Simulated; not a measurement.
**Zn12RuO16: geometry relaxation (part 1 of 5)**

System: Zn12RuO16 (slab, 29 atoms in the cell).
Method: DFT PBE+D3(BJ), scalar-relativistic, plane waves, PAW, no spin polarisation.

The structure derives from an entry of the Crystallography Open Database. The input holds or restrains some coordinates. Forces given for the steps count only the free coordinates. It belongs to a series of runs on one base structure; here: 1 RuO4 a cell, upright, over a hollow Zn-O-Zn site. Figures and captions count atoms from 1; the log counts them from 0 in places.

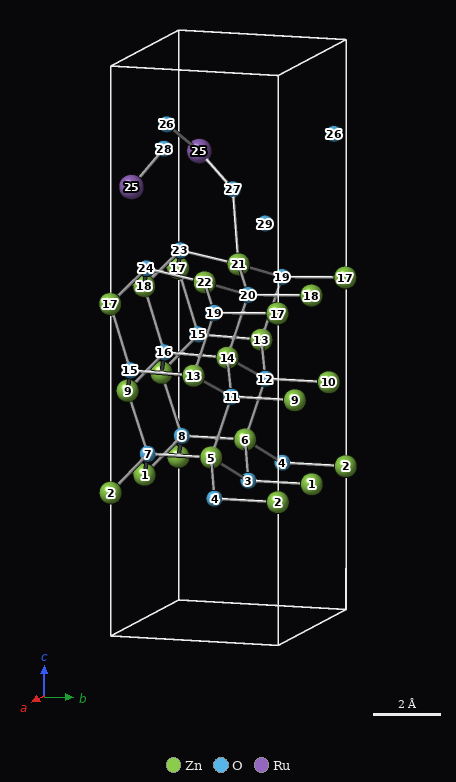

**Figure 1.** The structure as given in the input (ball-and-stick view of the cell of the calculation, with the vacuum cut short, seen slightly off an axis; atoms are numbered from 1 in the order of the input). An atom can appear more than once, as a periodic image.

**The input**
```yaml
crystal:
  lattice:
    - [6.509489454, 0.0, 0.0]
    - [0.0, 5.2564237872, 0.0]
    - [0.0, 0.0, 26.551447105]
  atoms:
    - { symbol: Zn, position: [0.5, 0.9983827816, 0.301301845] }
    - { symbol: Zn, position: [0.0, 0.9983827816, 0.301301845] }
    - { symbol: O, position: [0.5, 0.6195172184, 0.301301845] }
    - { symbol: O, position: [0.0, 0.6195172184, 0.301301845] }
    - { symbol: Zn, position: [0.75, 0.4983827816, 0.336688386] }
    - { symbol: Zn, position: [0.25, 0.4983827816, 0.336688386] }
    - { symbol: O, position: [0.75, 0.1195172184, 0.336688386] }
    - { symbol: O, position: [0.25, 0.1195172184, 0.336688386] }
    - { symbol: Zn, position: [0.75, 0.9983827816, 0.407461468] }
    - { symbol: Zn, position: [0.25, 0.9983827816, 0.407461468] }
    - { symbol: O, position: [0.75, 0.6195172184, 0.407461468] }
    - { symbol: O, position: [0.25, 0.6195172184, 0.407461468] }
    - { symbol: Zn, position: [0.0, 0.494216689, 0.4403290367] }
    - { symbol: Zn, position: [0.5, 0.494216689, 0.4403290367] }
    - { symbol: O, position: [0.0, 0.1169774635, 0.4422365567] }
    - { symbol: O, position: [0.5, 0.1169774635, 0.4422365567] }
    - { symbol: Zn, position: [0.0, 0.9960886743, 0.5167928805] }
    - { symbol: Zn, position: [0.5, 0.9960886743, 0.5167928805] }
    - { symbol: O, position: [0.0, 0.6180923074, 0.5133860707] }
    - { symbol: O, position: [0.5, 0.6180923074, 0.5133860707] }
    - { symbol: Zn, position: [0.25, 0.4590728946, 0.5362657302] }
    - { symbol: Zn, position: [0.75, 0.4590728946, 0.5362657302] }
    - { symbol: O, position: [0.25, 0.1107480511, 0.548465471] }
    - { symbol: O, position: [0.75, 0.1107480511, 0.548465471] }
    - { symbol: Ru, position: [-0.0105807805, 0.1189488862, 0.6511830362] }
    - { symbol: O, position: [0.1822525677, 0.0026468226, 0.6883636839] }
    - { symbol: O, position: [0.0833333333, 0.3577512921, 0.6139986223] }
    - { symbol: O, position: [-0.2034141288, 0.2352509498, 0.6883636839] }
    - { symbol: O, position: [-0.1044948944, -0.1198535197, 0.6139986223] }
basis:
  ecutwfc: 420
kpoints:
  mp_grid: { grid: [3, 3, 1] }
hamiltonian:
  xc: pbe
  dispersion: d3bj
scf:
  occupations: { method: gaussian, width: 0.05 }
output:
  forces: true
  eigenvalues: true
  write_density: true
  write_potential: true
  elf: true
  volumetric_format: npy
relax:
  adjacent_minimum: "off"
  f_tol: 0.04
  max_steps: 100
  constraints: [{ sites: [0, 1, 2, 3, 4, 5, 6, 7, 8, 9, 10, 11] }]
efield:
  axis: 3
  dipole_correction: true
  ramp_width: 0.04
```

Run on 8 threads of Intel Xeon (Granite Rapids), 192 GiB of memory available, shared host.

Run as:
```bash
dft run input.yaml --threads 8 --pin off --max-ram 20480MiB --backend cpu --events-out ev --progress --plain --runs-dir out
```

**Log**
```
Engine: dft, x86_64-unknown-linux-gnu
Pseudopotentials: kind: paw
Pseudopotential: Zn, paw, valence charge 12, recommended cutoff 420 eV (normal), Zn.paw
Pseudopotential: O, paw, valence charge 6, recommended cutoff 420 eV (normal), O.paw
Pseudopotential: Ru, paw, valence charge 16, recommended cutoff 420 eV (normal), Ru.paw
Functional definition: PBE
  parameter kappa = 0.804
  parameter beta = 0.06672455060314922
  exchange = pbe_x(kappa = kappa, mu = beta*pi^2/3)
  correlation = pbe_c(beta = beta)
Crystal: 29 atoms, lattice volume = 908.501 Å³
Basis set: ecut = 420 eV, 17729 PW (Γ), exchange–correlation on 90×72×360 points (8 copies of the dense FFT grid, shifted against one another)
Bands: 157, of which v1, the nominal top of the filled ones, is band 128 counted from 1 (127 counted from 0)
Symmetry: 1 space group operations
Space group: P1 (ITA 1), of the structure as read, at distance tolerance 9.7e-5 Å
k-points: 5 of 9 (time reversal used)
Non-local potential: Zn, projectors of the file, l = 0: 2, l = 1: 2, l = 2: 3, l = 3: 1
Non-local potential: O, projectors of the file, l = 0: 2, l = 1: 2, l = 2: 1
Non-local potential: Ru, projectors of the file, l = 0: 3, l = 1: 2, l = 2: 2, l = 3: 1
PAW form: soft (Blöchl's): semilocal exchange-correlation on the pseudo side does not see the compensation charge
PAW one-centre angular grid: Zn, 590 points (default); XC on 64 Gauss nodes
PAW one-centre angular grid: O, 110 points (default); XC on 64 Gauss nodes
PAW one-centre angular grid: Ru, 590 points (default); XC on 64 Gauss nodes
Initial density: superposition of atomic densities (neutral atoms: chi_scale 0, normalization atom), corrected by the library's trained network
Initial wavefunctions: pseudopotential atomic-orbital guess
Functional: x = pbe(κ = 0.804, μ = 0.2195149727645171), c = pbe(β = 0.06672455060314922)
SCF iter   1: F=—  HF=-54784.422495 eV  |F-HF|=—  |Δ(HF+E_count)|=         —  Δρ=6.64e-3  dr2=8.29e-1  ethr=1.77e-3  p=-0.472 e·Å  D=-9.41e-2 V/Å  ΔV_dip=2.50 eV  dr2_dipole=5.23e-2  V_vac-E_F(+/−)=7.08/4.59 eV  ⟨swp⟩=7.8  Hψ=3660  notcnv=0  defer=48
efield: sawtooth ramp at fractional position 0.9748 (placed from the atoms, in the widest stretch of the axis that holds none; the zero of the levels goes with the place), width 0.0400; the density the first Hamiltonian is built on has a dipole p = -0.472 e·Å; the dipole correction subtracts the counter field D = -9.41e-2 V/Å, which shifts the + side's vacuum level by +2.50 eV against the − side's; the planar-averaged density in the ramp window peaks in size at 1.9e-5 e/Å³
preconditioner: auto → Resta (q_TF=auto, 2.209 Å⁻¹)  ε∞=3.9  [insulator: Δε(μ)=0.733 eV  Ē_g=11.316 eV  σ=0.050 eV  W_gap=1.00  n_scr=152 (ndim 8)  ℏωp=19.4 eV  f_vac=0.586  D(μ)=0.00/eV (n_scr^D=0)  ε∞_Penn≈3.9  vacuum switching on, ρ_ref=9.3e-3 e/Å³]
SCF iter   2: F=—  HF=-54784.313562 eV  |F-HF|=—  |Δ(HF+E_count)|=   1.09e-1  Δρ=6.85e-3  dr2=5.70e-1  ethr=3.24e-4  p=-0.353 e·Å  D=-7.03e-2 V/Å  ΔV_dip=1.87 eV  dr2_dipole=3.33e-2  V_vac-E_F(+/−)=6.57/4.71 eV  ⟨swp⟩=3.0  Hψ=1613  notcnv=0  defer=104
SCF iter   3: F=—  HF=-54784.260602 eV  |F-HF|=—  |Δ(HF+E_count)|=   5.30e-2  Δρ=3.77e-3  dr2=2.07e-1  ethr=2.23e-4  p=-0.289 e·Å  D=-5.75e-2 V/Å  ΔV_dip=1.53 eV  dr2_dipole=4.89e-4  V_vac-E_F(+/−)=6.28/4.75 eV  ⟨swp⟩=3.0  Hψ=1343  notcnv=0  defer=104
SCF iter   4: F=—  HF=-54784.239614 eV  |F-HF|=—  |Δ(HF+E_count)|=   2.10e-2  Δρ=1.91e-3  dr2=5.01e-2  ethr=8.08e-5  p=-0.285 e·Å  D=-5.68e-2 V/Å  ΔV_dip=1.51 eV  dr2_dipole=2.04e-3  V_vac-E_F(+/−)=6.29/4.78 eV  ⟨swp⟩=2.0  Hψ=960  notcnv=0  defer=104
SCF iter   5: F=—  HF=-54784.232771 eV  |F-HF|=—  |Δ(HF+E_count)|=   6.84e-3  Δρ=7.69e-4  dr2=7.27e-3  ethr=1.96e-5  p=-0.258 e·Å  D=-5.15e-2 V/Å  ΔV_dip=1.37 eV  dr2_dipole=1.86e-4  V_vac-E_F(+/−)=6.21/4.84 eV  ⟨swp⟩=2.0  Hψ=1253  notcnv=0  defer=104
SCF iter   6: F=—  HF=-54784.232906 eV  |F-HF|=—  |Δ(HF+E_count)|=   1.35e-4  Δρ=4.91e-4  dr2=2.56e-3  ethr=2.84e-6  p=-0.260 e·Å  D=-5.18e-2 V/Å  ΔV_dip=1.38 eV  dr2_dipole=7.48e-6  V_vac-E_F(+/−)=6.22/4.84 eV  ⟨swp⟩=2.0  Hψ=1408  notcnv=0  defer=105
SCF iter   7: F=—  HF=-54784.232832 eV  |F-HF|=—  |Δ(HF+E_count)|=   7.41e-5  Δρ=2.11e-4  dr2=4.63e-4  ethr=9.99e-7  p=-0.258 e·Å  D=-5.15e-2 V/Å  ΔV_dip=1.37 eV  dr2_dipole=1.27e-5  V_vac-E_F(+/−)=6.21/4.84 eV  ⟨swp⟩=2.0  Hψ=1244  notcnv=0  defer=105
SCF iter   8: F=—  HF=-54784.232865 eV  |F-HF|=—  |Δ(HF+E_count)|=   3.35e-5  Δρ=9.61e-5  dr2=5.67e-5  ethr=1.81e-7  p=-0.256 e·Å  D=-5.10e-2 V/Å  ΔV_dip=1.35 eV  dr2_dipole=1.82e-10  V_vac-E_F(+/−)=6.20/4.85 eV  ⟨swp⟩=2.0  Hψ=1268  notcnv=0  defer=105
SCF iter   9: F=—  HF=-54784.232905 eV  |F-HF|=—  |Δ(HF+E_count)|=   3.97e-5  Δρ=6.91e-5  dr2=4.72e-5  ethr=1.56e-8  p=-0.256 e·Å  D=-5.10e-2 V/Å  ΔV_dip=1.35 eV  dr2_dipole=6.56e-8  V_vac-E_F(+/−)=6.20/4.85 eV  ⟨swp⟩=25.6  Hψ=10170  notcnv=0
SCF iter  10: F=-54784.232902 eV  HF=-54784.232903 eV  |F-HF|=1.18e-6  |Δ(HF+E_count)|=   1.55e-6  Δρ=2.36e-5  dr2=5.34e-6  ethr=1.56e-8  p=-0.256 e·Å  D=-5.10e-2 V/Å  ΔV_dip=1.35 eV  dr2_dipole=1.28e-7  V_vac-E_F(+/−)=6.20/4.85 eV  ⟨swp⟩=16.8  Hψ=8775  notcnv=0
SCF 1 converged in 10 iterations: F = -54784.232902 eV  dr2 = 5.34e-6
  greatest PAW one-centre occupation: 0.997 electrons in one spin orbital (limit 2), on the Ru atom at site 24 (counted from 0), in its partial waves of l = 0
relax step   1: F+E_penalty+E_count = -54784.23290208 eV  Δ(F+E_penalty+E_count) = +0.000e0 eV  max|allowed force component| = 8.400e-1 eV/Å  Δτ_max = 0.0000 Å  (10 SCF iters, dr2 threshold 4.00e-5 eV, accepted)
Initial density: handed on by an earlier stage of this run
Initial wavefunctions: those handed on with the density
iter 1 solved again at ethr=2.91e-4 eV; its pass at ethr=3.10e-3 eV (dr2=7.44e-1 eV) is discarded
SCF iter   1: F=—  HF=-54784.663518 eV  |F-HF|=—  |Δ(HF+E_count)|=         —  Δρ=9.36e-3  dr2=7.27e-1  ethr=2.91e-4  p=-0.256 e·Å  D=-5.10e-2 V/Å  ΔV_dip=1.35 eV  dr2_dipole=2.73e-2  V_vac-E_F(+/−)=6.22/4.86 eV  ⟨swp⟩=1.2  Hψ=2911  notcnv=0  defer=104
efield: sawtooth ramp at fractional position 0.9748 (handed on by an earlier solve), width 0.0400; the density the first Hamiltonian is built on has a dipole p = -0.256 e·Å; the dipole correction subtracts the counter field D = -5.10e-2 V/Å, which shifts the + side's vacuum level by +1.35 eV against the − side's; the planar-averaged density in the ramp window peaks in size at 6.4e-6 e/Å³
preconditioner: auto → Resta (q_TF=auto, 2.209 Å⁻¹)  ε∞=4.0  [insulator: Δε(μ)=0.492 eV  Ē_g=11.143 eV  σ=0.050 eV  W_gap=1.00  n_scr=152 (ndim 8)  ℏωp=19.4 eV  f_vac=0.585  D(μ)=0.00/eV (n_scr^D=0)  ε∞_Penn≈4.0  vacuum switching on, ρ_ref=9.0e-3 e/Å³]
SCF iter   2: F=—  HF=-54784.606348 eV  |F-HF|=—  |Δ(HF+E_count)|=   5.72e-2  Δρ=9.70e-3  dr2=1.40e0  ethr=2.84e-4  p=-0.148 e·Å  D=-2.95e-2 V/Å  ΔV_dip=0.78 eV  dr2_dipole=2.61e-1  V_vac-E_F(+/−)=5.90/5.11 eV  ⟨swp⟩=3.0  Hψ=1385  notcnv=0  defer=104
preconditioner: auto → LDOS  [insulator: Δε(μ)=0.148 eV  Ē_g=11.060 eV  σ=0.050 eV  W_gap=0.52  n_scr=152 (ndim 8)  ℏωp=19.4 eV  f_vac=0.585  D(μ)=8.26/eV (n_scr^D=30)  ε∞_Penn≈4.1  β→1.0]
SCF iter   3: F=—  HF=-54784.500205 eV  |F-HF|=—  |Δ(HF+E_count)|=   1.06e-1  Δρ=3.13e-3  dr2=5.98e-2  ethr=2.84e-4  p=-0.194 e·Å  D=-3.86e-2 V/Å  ΔV_dip=1.03 eV  dr2_dipole=4.28e-4  V_vac-E_F(+/−)=6.02/4.99 eV  ⟨swp⟩=2.0  Hψ=1483  notcnv=0  defer=104
SCF iter   4: F=—  HF=-54784.498687 eV  |F-HF|=—  |Δ(HF+E_count)|=   1.52e-3  Δρ=7.89e-4  dr2=3.27e-3  ethr=2.34e-5  p=-0.199 e·Å  D=-3.96e-2 V/Å  ΔV_dip=1.05 eV  dr2_dipole=2.46e-4  V_vac-E_F(+/−)=6.03/4.98 eV  ⟨swp⟩=2.0  Hψ=1343  notcnv=0  defer=104
SCF iter   5: F=—  HF=-54784.499745 eV  |F-HF|=—  |Δ(HF+E_count)|=   1.06e-3  Δρ=3.51e-4  dr2=1.01e-3  ethr=1.28e-6  p=-0.193 e·Å  D=-3.84e-2 V/Å  ΔV_dip=1.02 eV  dr2_dipole=2.41e-5  V_vac-E_F(+/−)=6.02/5.00 eV  ⟨swp⟩=3.0  Hψ=1321  notcnv=0  defer=104
SCF iter   6: F=—  HF=-54784.499803 eV  |F-HF|=—  |Δ(HF+E_count)|=   5.73e-5  Δρ=1.24e-4  dr2=1.84e-4  ethr=3.95e-7  p=-0.193 e·Å  D=-3.84e-2 V/Å  ΔV_dip=1.02 eV  dr2_dipole=4.08e-5  V_vac-E_F(+/−)=6.01/4.99 eV  ⟨swp⟩=2.0  Hψ=1244  notcnv=0  defer=104
SCF iter   7: F=—  HF=-54784.499893 eV  |F-HF|=—  |Δ(HF+E_count)|=   9.03e-5  Δρ=5.43e-5  dr2=8.09e-5  ethr=7.18e-8  p=-0.192 e·Å  D=-3.83e-2 V/Å  ΔV_dip=1.02 eV  dr2_dipole=3.80e-5  V_vac-E_F(+/−)=6.01/5.00 eV  ⟨swp⟩=2.0  Hψ=1165  notcnv=0  defer=104
SCF iter   8: F=—  HF=-54784.499914 eV  |F-HF|=—  |Δ(HF+E_count)|=   2.14e-5  Δρ=2.96e-5  dr2=4.62e-5  ethr=1.72e-8  p=-0.192 e·Å  D=-3.82e-2 V/Å  ΔV_dip=1.01 eV  dr2_dipole=2.60e-5  V_vac-E_F(+/−)=6.01/5.00 eV  ⟨swp⟩=22.2  Hψ=9165  notcnv=0
SCF iter   9: F=-54784.499894 eV  HF=-54784.499912 eV  |F-HF|=1.83e-5  |Δ(HF+E_count)|=   2.47e-6  Δρ=2.64e-5  dr2=1.88e-5  ethr=1.72e-8  p=-0.190 e·Å  D=-3.79e-2 V/Å  ΔV_dip=1.01 eV  dr2_dipole=7.22e-6  V_vac-E_F(+/−)=6.01/5.00 eV  ⟨swp⟩=15.6  Hψ=8068  notcnv=0
SCF 2 converged in 9 iterations: F = -54784.499894 eV  dr2 = 1.88e-5
[... from here on the iterations of each SCF are left out, up to the last one ...]
relax step   2: F+E_penalty+E_count = -54784.49989354 eV  Δ(F+E_penalty+E_count) = -2.670e-1 eV  max|allowed force component| = 3.857e-1 eV/Å  Δτ_max = 0.1947 Å  (9 SCF iters, dr2 threshold 4.41e-5 eV, accepted)
[... from here on the SCF iterations and repeated set-up lines of each step are left out, up to the last step ...]
SCF 3 converged in 10 iterations: F = -54784.555921 eV  dr2 = 1.33e-6
relax step   3: F+E_penalty+E_count = -54784.55592107 eV  Δ(F+E_penalty+E_count) = -5.603e-2 eV  max|allowed force component| = 1.420e-1 eV/Å  Δτ_max = 0.1945 Å  (10 SCF iters, dr2 threshold 9.30e-6 eV, accepted)
SCF 4 converged in 8 iterations: F = -54784.576011 eV  dr2 = 1.84e-6
relax step   4: F+E_penalty+E_count = -54784.57601136 eV  Δ(F+E_penalty+E_count) = -2.009e-2 eV  max|allowed force component| = 7.481e-2 eV/Å  Δτ_max = 0.2000 Å  (8 SCF iters, dr2 threshold 2.73e-6 eV, accepted)
SCF 5 converged in 10 iterations: F = -54784.593287 eV  dr2 = 2.16e-8
relax step   5: F+E_penalty+E_count = -54784.59328742 eV  Δ(F+E_penalty+E_count) = -1.728e-2 eV  max|allowed force component| = 2.543e-1 eV/Å  Δτ_max = 0.1922 Å  (10 SCF iters, accepted)
SCF 6 converged in 6 iterations: F = -54784.617198 eV  dr2 = 1.32e-5
relax step   6: F+E_penalty+E_count = -54784.61719790 eV  Δ(F+E_penalty+E_count) = -2.391e-2 eV  max|allowed force component| = 1.790e-1 eV/Å  Δτ_max = 0.1952 Å  (6 SCF iters, dr2 threshold 1.80e-5 eV, accepted)
SCF 7 converged in 7 iterations: F = -54784.638268 eV  dr2 = 2.98e-6
relax step   7: F+E_penalty+E_count = -54784.63826794 eV  Δ(F+E_penalty+E_count) = -2.107e-2 eV  max|allowed force component| = 3.207e-1 eV/Å  Δτ_max = 0.1957 Å  (7 SCF iters, dr2 threshold 1.59e-5 eV, accepted)
SCF 8 converged in 5 iterations: F = -54784.658938 eV  dr2 = 2.39e-5
relax step   8: F+E_penalty+E_count = -54784.65893811 eV  Δ(F+E_penalty+E_count) = -2.067e-2 eV  max|allowed force component| = 3.004e-1 eV/Å  Δτ_max = 0.1939 Å  (5 SCF iters, dr2 threshold 5.09e-5 eV, accepted)
SCF 9 converged in 5 iterations: F = -54784.677623 eV  dr2 = 2.55e-5
relax step   9: F+E_penalty+E_count = -54784.67762307 eV  Δ(F+E_penalty+E_count) = -1.868e-2 eV  max|allowed force component| = 2.370e-1 eV/Å  Δτ_max = 0.1909 Å  (5 SCF iters, dr2 threshold 7.92e-5 eV, accepted)
SCF 10 converged in 6 iterations: F = -54784.694492 eV  dr2 = 3.27e-5
relax step  10: F+E_penalty+E_count = -54784.69449189 eV  Δ(F+E_penalty+E_count) = -1.687e-2 eV  max|allowed force component| = 1.949e-1 eV/Å  Δτ_max = 0.1970 Å  (6 SCF iters, dr2 threshold 3.49e-5 eV, accepted)
SCF 11 converged in 7 iterations: F = -54784.713978 eV  dr2 = 5.61e-6
relax step  11: F+E_penalty+E_count = -54784.71397812 eV  Δ(F+E_penalty+E_count) = -1.949e-2 eV  max|allowed force component| = 2.213e-1 eV/Å  Δτ_max = 0.1936 Å  (7 SCF iters, dr2 threshold 2.36e-5 eV, accepted)
SCF 12 converged in 7 iterations: F = -54784.739626 eV  dr2 = 4.61e-6
relax step  12: F+E_penalty+E_count = -54784.73962551 eV  Δ(F+E_penalty+E_count) = -2.565e-2 eV  max|allowed force component| = 1.096e-1 eV/Å  Δτ_max = 0.1907 Å  (7 SCF iters, dr2 threshold 3.31e-5 eV, accepted)
SCF 13 converged in 8 iterations: F = -54784.762080 eV  dr2 = 9.20e-7
relax step  13: F+E_penalty+E_count = -54784.76207975 eV  Δ(F+E_penalty+E_count) = -2.245e-2 eV  max|allowed force component| = 9.558e-2 eV/Å  Δτ_max = 0.1950 Å  (8 SCF iters, dr2 threshold 2.95e-6 eV, accepted)
SCF 14 converged in 8 iterations: F = -54784.783124 eV  dr2 = 1.09e-6
relax step  14: F+E_penalty+E_count = -54784.78312442 eV  Δ(F+E_penalty+E_count) = -2.104e-2 eV  max|allowed force component| = 1.175e-1 eV/Å  Δτ_max = 0.1950 Å  (8 SCF iters, dr2 threshold 2.24e-6 eV, accepted)
SCF 15 converged in 7 iterations: F = -54784.804646 eV  dr2 = 6.80e-6
relax step  15: F+E_penalty+E_count = -54784.80464551 eV  Δ(F+E_penalty+E_count) = -2.152e-2 eV  max|allowed force component| = 9.449e-2 eV/Å  Δτ_max = 0.1979 Å  (7 SCF iters, dr2 threshold 1.05e-5 eV, accepted)
SCF 16 converged in 9 iterations: F = -54784.825551 eV  dr2 = 2.24e-7
relax step  16: F+E_penalty+E_count = -54784.82555083 eV  Δ(F+E_penalty+E_count) = -2.091e-2 eV  max|allowed force component| = 7.985e-2 eV/Å  Δτ_max = 0.1941 Å  (9 SCF iters, dr2 threshold 5.77e-6 eV, accepted)
SCF 17 converged in 8 iterations: F = -54784.842185 eV  dr2 = 3.85e-6
relax step  17: F+E_penalty+E_count = -54784.84218489 eV  Δ(F+E_penalty+E_count) = -1.663e-2 eV  max|allowed force component| = 3.194e-1 eV/Å  Δτ_max = 0.1977 Å  (8 SCF iters, dr2 threshold 4.12e-6 eV, accepted)
SCF 18 converged in 5 iterations: F = -54784.855360 eV  dr2 = 4.58e-5
relax step  18: F+E_penalty+E_count = -54784.85535965 eV  Δ(F+E_penalty+E_count) = -1.317e-2 eV  max|allowed force component| = 4.109e-1 eV/Å  Δτ_max = 0.1908 Å  (5 SCF iters, dr2 threshold 7.29e-5 eV, accepted)
SCF 19 converged in 6 iterations: F = -54784.870440 eV  dr2 = 8.01e-5
relax step  19: F+E_penalty+E_count = -54784.87044013 eV  Δ(F+E_penalty+E_count) = -1.508e-2 eV  max|allowed force component| = 7.481e-2 eV/Å  Δτ_max = 0.1952 Å  (6 SCF iters, dr2 threshold 1.00e-4 eV, accepted)
SCF 20 converged in 12 iterations: F = -54784.873566 eV  dr2 = 1.20e-8
relax step  20: F+E_penalty+E_count = -54784.87356638 eV  Δ(F+E_penalty+E_count) = -3.126e-3 eV  max|allowed force component| = 2.020e-1 eV/Å  Δτ_max = 0.1935 Å  (12 SCF iters, accepted)
SCF 21 converged in 10 iterations: F = -54784.875441 eV  dr2 = 2.42e-7
relax step  21: F+E_penalty+E_count = -54784.87544067 eV  Δ(F+E_penalty+E_count) = -1.874e-3 eV  max|allowed force component| = 7.783e-2 eV/Å  Δτ_max = 0.0881 Å  (10 SCF iters, dr2 threshold 2.55e-6 eV, accepted)
SCF 22 converged in 9 iterations: F = -54784.871089 eV  dr2 = 7.21e-8
```

The PBE+D3(BJ) relaxation behind this (29 atoms in its input) took 3.9 min of wall time on 8 threads of Intel Xeon 6975P-C (Granite Rapids). The machine was shared, so the time is rough. The program was a development build.
